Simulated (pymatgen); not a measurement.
# Which cubic lattice, and how large?

A cubic substance gives the powder pattern below with neutrons of 1.225 Å. The first six lines stand at 2θ = 16.81°, 23.85°, 29.32°, 33.99°, 38.15° and 41.95°. What is the lattice, and how long is the edge of its cell?

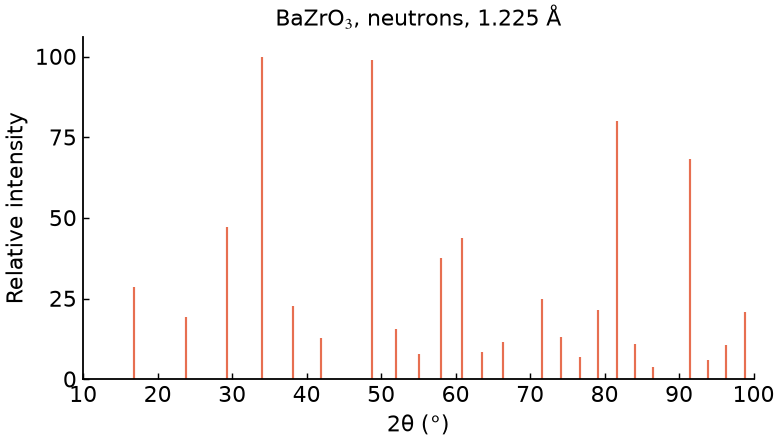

## Working

For a cubic cell sin² θ = λ²(h² + k² + l²)/(4a²), so the values of sin² θ stand to each other as sums of three squares. Divided by the first they are whole numbers already:

| 2θ (°) | sin² θ | ratio to the first | whole number | hkl | a (Å) |
| --- | --- | --- | --- | --- | --- |
| 16.81 | 0.02137 | 1.000 | 1 | 100 | 4.190 |
| 23.85 | 0.04270 | 1.998 | 2 | 110 | 4.192 |
| 29.32 | 0.06405 | 2.998 | 3 | 111 | 4.192 |
| 33.99 | 0.08543 | 3.999 | 4 | 200 | 4.191 |
| 38.15 | 0.10680 | 4.999 | 5 | 210 | 4.191 |
| 41.95 | 0.12814 | 5.997 | 6 | 211 | 4.191 |

The sums are 1, 2, 3, 4, 5, 6. Lines such as (100), which mixes even and odd indices and has an odd sum, rule out both face and body centring, so the lattice is primitive. Each line then gives a = λ√(h² + k² + l²)/(2 sin θ); the mean is 4.191 Å. The pattern is a simulation for BaZrO₃, whose cell in it measures 4.191 Å. Lines under 0.5 % of the strongest are left out.

Measured cost: 1.3 s on 1 thread of Arm Neoverse V2, shared host (pymatgen, neutron powder pattern, BaZrO3).
